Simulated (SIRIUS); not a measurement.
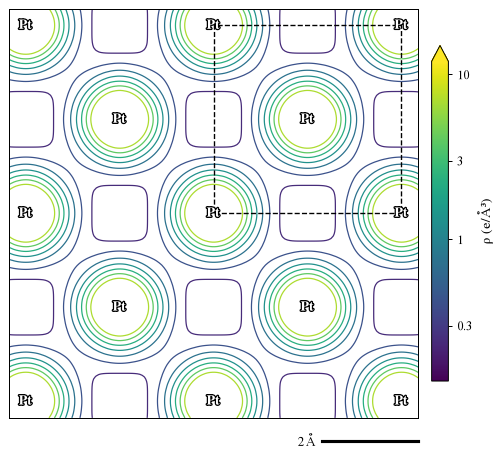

Pt. Total electron density on the (010) plane of the conventional cell.

Space group Fm-3m.

Computed with Kohn-Sham DFT of a periodic cell, PBE, all-electron FP-LAPW in SIRIUS.

The calculation treats all electrons.

**Interpret the plot.**

The section cuts through Pt sites.
Pt–Pt (2.77 Å): ρ at the midpoint is about 0.38 e/Å³.
Between the atoms the lowest density in this plane is 0.14 e/Å³.

Cost: the PBE band structure behind this took 49 s on one thread of Arm Neoverse V1. The host was shared with other jobs, which can slow a run.
